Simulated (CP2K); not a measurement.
**C2H2F2 (vinylidene fluoride): r2SCAN/TZV2P-MOLOPT-SCAN-GTH (core potential)**

Aim: the energy change on altering one bond length of C2H2F2 (vinylidene fluoride) at r2SCAN/TZV2P-MOLOPT-SCAN-GTH (core potential), from 2 runs. 

The results are computed with CP2K 2026.2.

1 further run of the same task is left out (set aside as unsound or not needed).

**Measured values to compare with.**

From NIST CCCBDB, for the gas: dipole moment 1.38 D.

How close the calculation comes is told below.

## Step 1: The molecule

C2H2F2 has 6 atoms, charge 0, and is taken as a singlet. As SMILES, `C=C(F)F`. The shape is that of a PBE0-D4/def2-TZVP optimisation.

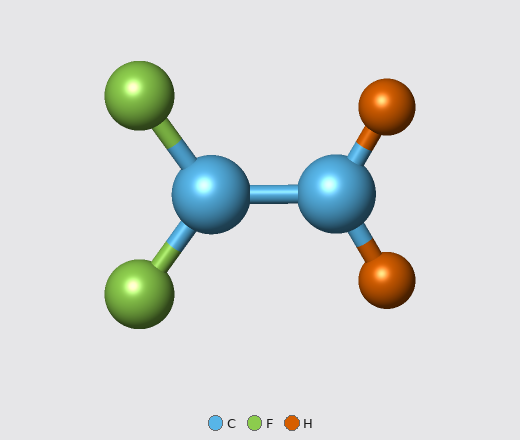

The structure, seen from a chosen angle (carbon blue, fluorine green, hydrogen orange).

## Step 2: The energy at r2SCAN/TZV2P-MOLOPT-SCAN-GTH (core potential)

qs.inp

```
&FORCE_EVAL
 METHOD QUICKSTEP
 &DFT
  BASIS_SET_FILE_NAME BASIS_MOLOPT_UZH
  POTENTIAL_FILE_NAME POTENTIAL_UZH
  ! Quickstep
  &QS
   METHOD GPW
   EPS_DEFAULT 1.0E-10
  &END QS
  &MGRID
   CUTOFF 550
   REL_CUTOFF 50
   NGRIDS 4
  &END MGRID
  &POISSON
   PERIODIC NONE
   POISSON_SOLVER MULTIPOLE
  &END POISSON
  &SCF
   SCF_GUESS ATOMIC
   EPS_SCF 1.0E-06
   MAX_SCF 100
   ADDED_MOS 3
   &DIAGONALIZATION
    ALGORITHM STANDARD
   &END DIAGONALIZATION
   &MIXING
    METHOD PULAY_MIXING
    ALPHA 0.2
    NBUFFER 8
   &END MIXING
  &END SCF
  ! functional
  &XC
   &XC_FUNCTIONAL
    &MGGA_X_R2SCAN
    &END MGGA_X_R2SCAN
    &MGGA_C_R2SCAN
    &END MGGA_C_R2SCAN
   &END XC_FUNCTIONAL
  &END XC
  &PRINT
   &MOMENTS
    PERIODIC F
    REFERENCE COM
    MAX_MOMENT 1
   &END MOMENTS
   &MO ON
    ENERGIES T
    OCCUPATION_NUMBERS T
    NDIGITS 6
    &EACH
     QS_SCF 0
    &END EACH
    ADD_LAST NUMERIC
   &END MO
   &HIRSHFELD OFF
   &END HIRSHFELD
  &END PRINT
 &END DFT
 &SUBSYS
  ! box in angstrom
  &CELL
   ABC 8.7 9.7 10.1
   PERIODIC NONE
  &END CELL
  &COORD
   C     -0.115900     0.471000    -0.544400
   C      0.105000    -0.394600     0.420100
   F     -0.454900    -0.363600     1.607600
   F      0.919200    -1.422100     0.343000
   H      0.394200     0.360600    -1.488400
   H     -0.805600     1.284800    -0.384200
  &END COORD
  &TOPOLOGY
   &CENTER_COORDINATES
   &END CENTER_COORDINATES
  &END TOPOLOGY
  &KIND C
   BASIS_SET TZV2P-MOLOPT-SCAN-GTH-q4
   POTENTIAL GTH-SCAN-q4
  &END KIND
  &KIND F
   BASIS_SET TZV2P-MOLOPT-SCAN-GTH-q7
   POTENTIAL GTH-SCAN-q7
  &END KIND
  &KIND H
   BASIS_SET TZV2P-MOLOPT-SCAN-GTH-q1
   POTENTIAL GTH-SCAN-q1
  &END KIND
 &END SUBSYS
&END FORCE_EVAL

&GLOBAL
 PROJECT_NAME qs
 RUN_TYPE ENERGY
 PRINT_LEVEL MEDIUM
&END GLOBAL
```

Command:

```sh
$ OMP_NUM_THREADS=1 cp2k.psmp qs.inp > qs.out
```

Log (excerpt; [...] marks lines left out):

```text
CP2K| version string:                                       CP2K version 2026.2
[...]
 GLOBAL| Method name                                                        CP2K
[...]
 GLOBAL| Run type                                                         ENERGY
[...]
 DFT| Spin restricted Kohn-Sham (RKS) calculation                            RKS
 DFT| Multiplicity                                                             1
[...]
 DFT| Charge                                                                   0
[...]
 FUNCTIONAL| MGGA_X_R2SCAN:
[...]
 FUNCTIONAL| MGGA_C_R2SCAN:
[...]
 QS| Method:                                                                 GPW
[...]
 QS| Density cutoff [a.u.]:                                                275.0
[...]
 QS| Relative density cutoff [a.u.]:                                        25.0
[...]
                             - Atoms:                                          6
[...]
                             - Spherical basis functions:                    144
[...]
 Number of electrons:                                                         24
[...]
     1 NoMix/Diag. 0.20E+00    2.0     0.96514946       -60.8247226363 -6.08E+01
[...]
    20 Pulay/Diag. 0.20E+00    2.6     0.00000062       -60.9371479557 -5.52E-07
  *** SCF run converged in    20 steps ***
[...]
  Overlap energy of the core charge distribution:               0.00000172524470
  Self energy of the core charge distribution:               -159.26050778909328
  Core Hamiltonian energy:                                     45.54609605176423
  Hartree energy:                                              66.25524999376889
  Exchange-correlation energy:                                -13.47798793738104
  Total energy:                                               -60.93714795569651
[...]
                     Mulliken Population Analysis
 #  Atom  Element  Kind  Atomic population                           Net charge
       1     C        1          4.226195                             -0.226195
       2     C        1          3.532806                              0.467194
       3     F        2          7.197437                             -0.197437
       4     F        2          7.196443                             -0.196443
       5     H        3          0.923792                              0.076208
       6     H        3          0.923328                              0.076672
 # Total charge                             24.000000                 -0.000000
[...]
  Dipole moment [Debye]
    X= -0.1827958E+00 Y=  0.7165954E+00 Z= -0.8028464E+00  Total=      1.0915519
 ENERGY| Total FORCE_EVAL ( QS ) energy [hartree]            -60.937147955696510
[...]
```

Run time: 53 s. Hardware: 1 thread of Arm Neoverse V1, shared host; peak memory 1.8 GiB.

## Step 3: The distorted shape at the same level

gas.inp

```
&FORCE_EVAL
    METHOD QS
    &DFT
        BASIS_SET_FILE_NAME BASIS_MOLOPT_UZH
        POTENTIAL_FILE_NAME POTENTIAL_UZH
        CHARGE 0
        MULTIPLICITY 1
        &QS
            METHOD GPW
            EPS_DEFAULT 1.0E-10
        &END
        &MGRID
            CUTOFF 550
            REL_CUTOFF 50
            NGRIDS 4
        &END
        &POISSON
            PERIODIC NONE
            POISSON_SOLVER MULTIPOLE
        &END
        &SCF
            SCF_GUESS ATOMIC
            EPS_SCF 1.0E-06
            MAX_SCF 150
            ADDED_MOS 3
            &DIAGONALIZATION
                ALGORITHM STANDARD
            &END
            &MIXING
                METHOD DIRECT_P_MIXING
                ALPHA 0.4
            &END
        &END
        &XC
            &XC_FUNCTIONAL
                &MGGA_X_R2SCAN
                &END
                &MGGA_C_R2SCAN
                &END
            &END
        &END
        &PRINT
            &MOMENTS
                PERIODIC F
                REFERENCE COM
                MAX_MOMENT 1
            &END
            &MO ON
                ENERGIES T
                OCCUPATION_NUMBERS T
                NDIGITS 6
                &EACH
                    QS_SCF 0
                &END
                ADD_LAST NUMERIC
            &END
            &HIRSHFELD OFF
            &END
        &END
    &END
    &SUBSYS
        &CELL
            ABC [angstrom] 8.7 9.7 10.5
            PERIODIC NONE
        &END
        &COORD
            C      0.052064     0.461700    -0.900636
            C      0.272964    -0.403900     0.063864
            F     -0.454900    -0.363600     1.607600
            F      1.087164    -1.431400    -0.013236
            H      0.562164     0.351300    -1.844636
            H     -0.637636     1.275500    -0.740436
        &END
        &TOPOLOGY
            &CENTER_COORDINATES
            &END
        &END
        &KIND C
            BASIS_SET TZV2P-MOLOPT-SCAN-GTH-q4
            POTENTIAL GTH-SCAN-q4
        &END
        &KIND F
            BASIS_SET TZV2P-MOLOPT-SCAN-GTH-q7
            POTENTIAL GTH-SCAN-q7
        &END
        &KIND H
            BASIS_SET TZV2P-MOLOPT-SCAN-GTH-q1
            POTENTIAL GTH-SCAN-q1
        &END
    &END
&END

&GLOBAL
    PROJECT_NAME gas
    RUN_TYPE ENERGY
    PRINT_LEVEL MEDIUM
&END
```

Command:

```sh
$ OMP_NUM_THREADS=1 cp2k.psmp -i gas.inp -o gas.out
```

Log (excerpt; [...] marks lines left out):

```text
CP2K| version string:                                       CP2K version 2026.2
[...]
 GLOBAL| Method name                                                        CP2K
[...]
 GLOBAL| Run type                                                         ENERGY
[...]
 DFT| Spin restricted Kohn-Sham (RKS) calculation                            RKS
 DFT| Multiplicity                                                             1
[...]
 DFT| Charge                                                                   0
[...]
 FUNCTIONAL| MGGA_X_R2SCAN:
[...]
 FUNCTIONAL| MGGA_C_R2SCAN:
[...]
 QS| Method:                                                                 GPW
[...]
 QS| Density cutoff [a.u.]:                                                275.0
[...]
 QS| Relative density cutoff [a.u.]:                                        25.0
[...]
                             - Atoms:                                          6
[...]
                             - Spherical basis functions:                    144
[...]
 Number of electrons:                                                         24
[...]
     1 P_Mix/Diag. 0.40E+00    2.1     0.98007449       -60.6188959643 -6.06E+01
[...]
    15 DIIS/Diag.  0.12E-05    2.5     0.00000081       -60.8830377776  9.62E-09
  *** SCF run converged in    15 steps ***
[...]
  Overlap energy of the core charge distribution:               0.00000172052421
  Self energy of the core charge distribution:               -159.26050778909328
  Core Hamiltonian energy:                                     44.98678213936478
  Hartree energy:                                              66.70648265827761
  Exchange-correlation energy:                                -13.31579650669401
  Total energy:                                               -60.88303777762070
[...]
  Dipole moment [Debye]
    X=  0.5376514E+00 Y=  0.8786950E+00 Z= -0.2650415E+01  Total=      2.8435668
 ENERGY| Total FORCE_EVAL ( QS ) energy [hartree]            -60.883037777620700
[...]
```

Run time: 39 s. Hardware: 1 thread of Arm Neoverse V1, shared host; peak memory 1.1 GiB.

## Step 4: Outcome

At r2SCAN/TZV2P-MOLOPT-SCAN-GTH (core potential):

| quantity | value |
| --- | --- |
| first shape: total energy | -60.93715 Eh |
| first shape: dipole moment | 1.09 D |
| first shape: HOMO energy | -6.70 eV |
| first shape: LUMO energy | -0.29 eV |
| first shape: HOMO–LUMO gap | 6.41 eV |
| distorted shape: total energy | -60.88304 Eh |
| distorted shape: dipole moment | 2.84 D |
| distorted shape: HOMO energy | -7.53 eV |
| distorted shape: LUMO energy | -2.43 eV |
| distorted shape: HOMO–LUMO gap | 5.09 eV |
| energy change with the C2–F3 bond stretched from 1.313 to 1.707 Å | 1.472 eV |

**Reading.** With the C2–F3 bond stretched from 1.313 to 1.707 Å the energy rises by 1.47 eV (34 kcal/mol). The first shape isn't relaxed at this level, so the change isn't measured from a minimum. Experiment gives 1.38 D for the dipole moment (NIST CCCBDB), so the computed value is 0.29 D (21 %) too low.
